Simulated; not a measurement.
# How Li expands on heating

Lithium (Li, space group Im3̄m, No. 229), a = 3.480 Å. Computed with RPBE phonons in the quasi-harmonic approximation.

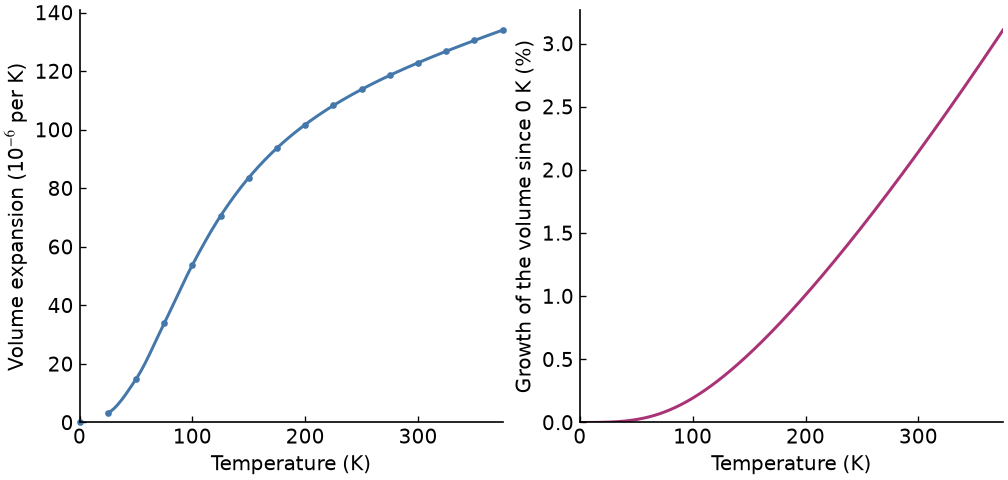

At 300 K the volume grows by 122.9 × 10⁻⁶ per kelvin, which is 41.0 × 10⁻⁶ for a length. From 0 to 375 K the volume grows by 3.11 % in all. The quasi-harmonic approximation behind this lets the phonons depend on the volume and on nothing else, which fails near melting.

Measured cost of this study's runs, whether or not they are used above (unnamed code, RPBE, Li, 1 atom), all on 4 threads of Arm Neoverse V2, shared host:

| run | k-mesh | cutoff | q-mesh | runs | wall time |
| --- | --- | --- | --- | --- | --- |
| SCF | 8×8×8 | 420 eV | – | 1 | 0.63 s |
| cell relaxation | 16×16×16 | 420 eV | – | 2 | 0.75 to 1.4 s each |
| DFPT phonons and thermal expansion | 16×16×16 | 487.2 eV | 2×2×2 | 1 | 54 s |
